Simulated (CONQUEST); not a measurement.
## CoSi₂: single-point calculation

CoSi₂ (6 atoms in the cell), computed with Kohn-Sham DFT of a periodic cell, PBEsol, PseudoDojo NC PBEsol, spin-polarised (CONQUEST 1.3).

The structure derives from an entry of the Crystallography Open Database.

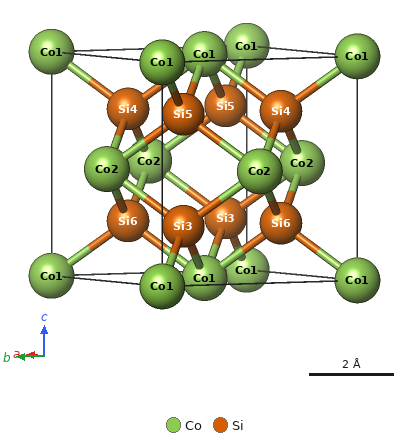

Fig. 1: The structure (ball-and-stick view of the cell 2 times as large as that of the calculation, set on its symmetry axes, seen at an oblique angle; atoms are numbered from 1 in the order of the input).

Input
```
IO.Title CoSi2
IO.Coordinates coords.dat
IO.FractionalAtomicCoords T
IO.Iprint 2
IO.Iprint_init 1
General.NumberOfSpecies 2
General.PseudopotentialType hamann
AtomMove.TypeOfRun static
AtomMove.FullStress T
Grid.GridCutoff 150
DM.SolutionMethod diagon
Diag.MPMesh T
Diag.GammaCentred T
Diag.MPMeshX 7
Diag.MPMeshY 7
Diag.MPMeshZ 5
Diag.kT 0.00183747
minE.SCTolerance 1e-6
SC.MaxIters 100
IO.AtomChargeOutput T
Spin.SpinPolarised T
Spin.FixSpin F
SC.LinearMixingFactor 0.3
SC.MaxPulay 8
IO.DumpChargeDensity T
IO.DumpESPot T
%block ChemicalSpeciesLabel
1 58.930 Co
2 28.090 Si
%endblock
%block Co
Atom.SpinNeUp 9.5000
Atom.SpinNeDn 7.5000
%endblock
%block Si
Atom.SpinNeUp 2.0000
Atom.SpinNeDn 2.0000
%endblock
```

Command:
```bash
OMP_NUM_THREADS=1 Conquest
```

The program's output
```
Simulation cell dimensions:     7.1569 a0 x     7.1569 a0 x    10.1214 a0

      Atomic coordinates (a0)
         Atom         X         Y         Z  Species
            1    0.0000    0.0000    0.0000        1
            2    3.5784    3.5784    5.0607        1
            3    0.0000    3.5784    2.5303        2
            4    3.5784    0.0000    7.5910        2
            5    0.0000    3.5784    7.5910        2
            6    3.5784    0.0000    2.5303        2

         Monkhorst-Pack mesh:   7 x   7 x   5 gamma-centred
        This calculation includes non-local pseudopotentials,
         with a maximum core radius of      7.03599865

    Job title: CoSi2
    Job to be run: static calculation

    Ground state search:
      Support functions represented with PAO basis
      1:1 PAO to SF mapping
      Spin-polarised electrons; population difference free
      Solving for the K matrix using diagonalisation
      Using Fermi-Dirac smearing

    Integration grid size:     40 x   40 x   60

    Integration grid spacing:  0.179 a0 x 0.179 a0 x 0.169 a0

    Number of species:  2
    --------------------------------------------------------
    |   #  mass (au)  Charge (e)  SF Rad (a0)  NSF  Label  |
    --------------------------------------------------------
    |   1     58.930      17.000        6.978   19  Co     |
    |   2     28.090       4.000        7.336   13  Si     |
    --------------------------------------------------------
          SCF tolerance:                 0.00000100
          SCF iterations:               100

    LibXC version:  6. 2. 2
    Using the GGA functional Perdew, Burke & Ernzerhof SOL
    Using the GGA functional Perdew, Burke & Ernzerhof SOL

           radial cut-off to be used is taken to be max PAO cut-off radius for this species:    6.703416

           greatest ang. mom. for making density from PAOs:  2

           radial cut-off to be used is taken to be max PAO cut-off radius for this species:    7.035999

           greatest ang. mom. for making density from PAOs:  2
    Minimum blocs/proc is     1500. Maximum blocs/proc is     1500
    set_atom_dens: In set_atomic_density, electrons (spin=1):      27.000000000000
    set_atom_dens: In set_atomic_density, electrons (spin=2):      23.000000000000
 matrix_size & matrix_size_padH =           90          90

    Screened ion int: energy:    -251.088409079168 Ha

    new_SC_potl: Starting.  Tolerance:  0.10000E-05

    PulayMixSC: Starting Pulay mixing, A_up =  0.300 A_dn =  0.300
    PulayMixSC: Spin populations are to be relaxed.
          Harris-Foulkes Energy            :      -322.690974402871632 Ha
          GroundState Energy (E-(1/2)TS)   :      -322.691208883527395 Ha
          Free Energy (E-TS)               :      -322.691443364183158 Ha
          DFT Total Energy                 :      -322.315048456464410 Ha
          Total number of electrons        :        49.999999999999375
          Number of electrons spin up      :        26.999999999999993
          Number of electrons spin down    :        22.999999999999382
          Spin polarisation (NeUP - NeDN)  :         4.000000000000611
    PulayMixSC: Pulay iteration     1 residual:              0.11182E-01
          Harris-Foulkes Energy            :      -322.718619491385084 Ha
          GroundState Energy (E-(1/2)TS)   :      -322.719178829432792 Ha
          Free Energy (E-TS)               :      -322.719738167480443 Ha
          DFT Total Energy                 :      -322.087114947911459 Ha
          Total number of electrons        :        50.000016062666120
          Number of electrons spin up      :        26.490743504116729
          Number of electrons spin down    :        23.509272558549387
          Spin polarisation (NeUP - NeDN)  :         2.981470945567342
    PulayMixSC: Pulay iteration     2 residual:              0.99376E-02
          Harris-Foulkes Energy            :      -322.653676509388333 Ha
          GroundState Energy (E-(1/2)TS)   :      -322.653963216200793 Ha
          Free Energy (E-TS)               :      -322.654249923013253 Ha
          DFT Total Energy                 :      -322.579559423793228 Ha
          Total number of electrons        :        50.000021624380764
          Number of electrons spin up      :        26.319841106146985
          Number of electrons spin down    :        23.680180518233779
          Spin polarisation (NeUP - NeDN)  :         2.639660587913205
    PulayMixSC: Pulay iteration     3 residual:              0.66256E-02
          Harris-Foulkes Energy            :      -322.654557853647418 Ha
          GroundState Energy (E-(1/2)TS)   :      -322.654947859730214 Ha
          Free Energy (E-TS)               :      -322.655337865813067 Ha
          DFT Total Energy                 :      -322.653577950567296 Ha
          Total number of electrons        :        50.000055823856584
          Number of electrons spin up      :        25.184433134963175
          Number of electrons spin down    :        24.815622688893413
          Spin polarisation (NeUP - NeDN)  :         0.368810446069762
    PulayMixSC: Pulay iteration     4 residual:              0.11243E-02
          Harris-Foulkes Energy            :      -322.654540623551327 Ha
          GroundState Energy (E-(1/2)TS)   :      -322.654915151347325 Ha
          Free Energy (E-TS)               :      -322.655289679143323 Ha
          DFT Total Energy                 :      -322.650054351945926 Ha
          Total number of electrons        :        50.000055144526677
          Number of electrons spin up      :        25.253496705879332
          Number of electrons spin down    :        24.746558438647345
          Spin polarisation (NeUP - NeDN)  :         0.506938267231988
    PulayMixSC: Pulay iteration     5 residual:              0.14308E-02
          Harris-Foulkes Energy            :      -322.655020825523764 Ha
          GroundState Energy (E-(1/2)TS)   :      -322.655448989097920 Ha
          Free Energy (E-TS)               :      -322.655877152672076 Ha
          DFT Total Energy                 :      -322.654247490834223 Ha
          Total number of electrons        :        50.000051471569066
          Number of electrons spin up      :        25.066351625127108
          Number of electrons spin down    :        24.933699846441954
          Spin polarisation (NeUP - NeDN)  :         0.132651778685155
    PulayMixSC: Pulay iteration     6 residual:              0.46576E-03
          Harris-Foulkes Energy            :      -322.655061311803308 Ha
          GroundState Energy (E-(1/2)TS)   :      -322.655492972193770 Ha
          Free Energy (E-TS)               :      -322.655924632584174 Ha
          DFT Total Energy                 :      -322.654633914578767 Ha
          Total number of electrons        :        50.000051204495563
          Number of electrons spin up      :        25.031582108108221
          Number of electrons spin down    :        24.968469096387341
          Spin polarisation (NeUP - NeDN)  :         0.063113011720880
    PulayMixSC: Pulay iteration     7 residual:              0.30158E-03
          Harris-Foulkes Energy            :      -322.655051165389921 Ha
          GroundState Energy (E-(1/2)TS)   :      -322.655481929326015 Ha
          Free Energy (E-TS)               :      -322.655912693262167 Ha
          DFT Total Energy                 :      -322.655021180040194 Ha
          Total number of electrons        :        50.000050593885405
          Number of electrons spin up      :        25.008884535475396
          Number of electrons spin down    :        24.991166058410005
          Spin polarisation (NeUP - NeDN)  :         0.017718477065390
    PulayMixSC: Pulay iteration     8 residual:              0.74796E-04
          Harris-Foulkes Energy            :      -322.655050520682948 Ha
          GroundState Energy (E-(1/2)TS)   :      -322.655480916531360 Ha
          Free Energy (E-TS)               :      -322.655911312379772 Ha
          DFT Total Energy                 :      -322.655049851415470 Ha
          Total number of electrons        :        50.000050634736198
          Number of electrons spin up      :        25.000037774372739
          Number of electrons spin down    :        25.000012860363455
          Spin polarisation (NeUP - NeDN)  :         0.000024914009284
    PulayMixSC: Pulay iteration     9 residual:              0.14234E-04
          Harris-Foulkes Energy            :      -322.655050862136591 Ha
          GroundState Energy (E-(1/2)TS)   :      -322.655481177280933 Ha
          Free Energy (E-TS)               :      -322.655911492425275 Ha
          DFT Total Energy                 :      -322.655050877696112 Ha
          Total number of electrons        :        50.000050044406507
          Number of electrons spin up      :        25.000478873492508
          Number of electrons spin down    :        24.999571170913995
          Spin polarisation (NeUP - NeDN)  :         0.000907702578512
    PulayMixSC: Pulay iteration    10 residual:              0.55009E-05
          Harris-Foulkes Energy            :      -322.655050922693306 Ha
          GroundState Energy (E-(1/2)TS)   :      -322.655481234615763 Ha
          Free Energy (E-TS)               :      -322.655911546538277 Ha
          DFT Total Energy                 :      -322.655050921019779 Ha
          Total number of electrons        :        50.000050184047012
          Number of electrons spin up      :        24.999452041619932
          Number of electrons spin down    :        25.000598142427084
          Spin polarisation (NeUP - NeDN)  :        -0.001146100807151
    PulayMixSC: Pulay iteration    11 residual:              0.22594E-05
          Harris-Foulkes Energy            :      -322.655050979650639 Ha
          GroundState Energy (E-(1/2)TS)   :      -322.655481265457240 Ha
          Free Energy (E-TS)               :      -322.655911551263841 Ha
          DFT Total Energy                 :      -322.655050979459077 Ha
          Total number of electrons        :        50.000050357223586
          Number of electrons spin up      :        25.000064240806029
          Number of electrons spin down    :        24.999986116417553
          Spin polarisation (NeUP - NeDN)  :         0.000078124388477
    PulayMixSC: Pulay iteration    12 residual:              0.25645E-06
    PulayMixSC: Reached SCF tolerance of  0.25645E-06 after     12 iterations
      | Number of electrons (u/d)=        25.000064       24.999986
      |* band energy as 2Tr[K.H] =       -56.306687731588354 Ha
      |  screened ion-ion energy =      -251.088409079167889 Ha
      |  Ha correction           =        -1.969546950960871 Ha
      |  XC correction           =       -13.290408980092579 Ha
      | GS Energy as E-(1/2)TS   =      -322.655481265457240 Ha
      | Free Energy as E-TS      =      -322.655911551263841 Ha
      |* Harris-Foulkes energy   =      -322.655050979650639 Ha
      |* DFT total energy        =      -322.655050979459077 Ha
      |  estimated accuracy      =        -0.000000000191562 Ha

    force: Forces on atoms (Ha/a0)
    force:  Atom   X              Y              Z
    force:     1  -0.0000000000   0.0000000000  -0.0000000000
    force:     2  -0.0000000000  -0.0000000000  -0.0000000000
    force:     3  -0.0000000000  -0.0000000000  -0.0000000167
    force:     4   0.0000000000   0.0000000000   0.0000000167
    force:     5  -0.0000000000   0.0000000000   0.0000000167
    force:     6  -0.0000000000  -0.0000000000  -0.0000000167

    force: Maximum force :        0.00000002(Ha/a0) on atom         6 in z direction
    force: Force Residual:        0.00000001 Ha/a0
    force: Total stress:          0.09894431     0.00000000     0.00000000 GPa
                             0.00000000     0.09894431     0.00000000
                             0.00000000     0.00000000    -0.37072567
    force: Average pressure:      0.05761235 GPa

    force: Finished force
    get_E_and_F: Change in energy during last step of electronic optimisation: -0.56957E-07

    BIBLIOGRAPHY: Please consider citing the following references in the conquest.bib file

    CONQUEST:         Bowler2002pt, Miyazaki2004, Nakata2020
    Basis:            Bowler2019
    DM:               Bowler:2006xr
    Pseudopotentials: Hamann2013, Bowler2019
    XC references from LibXC:
```

File coords.dat
```
    7.1568915705     0.0000000000     0.0000000000
    0.0000000000     7.1568915705     0.0000000000
    0.0000000000     0.0000000000    10.1213731235
6
  0.0000000000   0.0000000000   0.0000000000 1 T T T
  0.5000000000   0.5000000000   0.5000000000 1 T T T
  0.0000000000   0.5000000000   0.2500000000 2 T T T
  0.5000000000   0.0000000000   0.7500000000 2 T T T
  0.0000000000   0.5000000000   0.7500000000 2 T T T
  0.5000000000   0.0000000000   0.2500000000 2 T T T
```

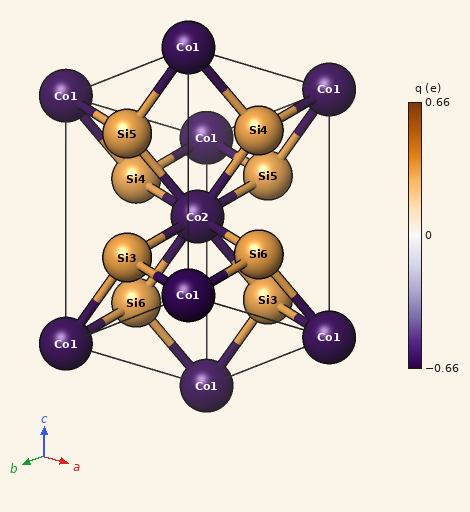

Fig. 2: Mulliken charges, as the colour of each atom (ball-and-stick view of the cell of the calculation, seen at an oblique angle; atoms are numbered from 1 in the order of the input). By element: Co −0.63 and Si +0.31 e.

Key numbers

| quantity | value |
| --- | --- |
| outcome | converged |
| space group (tolerance 0.01 Å) | Fm-3m (225) |
| electrons treated | 50 |
| free energy | −8779.9146 eV |
| Fermi energy | −6.519 eV |
| gap on the k-point mesh | none (metallic) |
| net moment of the cell | 0.00 μB |
| pressure | 0.06 GPa |
| largest force (length of the vector) | under 0.001 eV/Å |
| hardware | 1 thread of Intel Xeon (Sapphire Rapids), 32 GiB of memory available, shared host |
| wall time | 4 min |
| peak memory | 1.3 GiB |
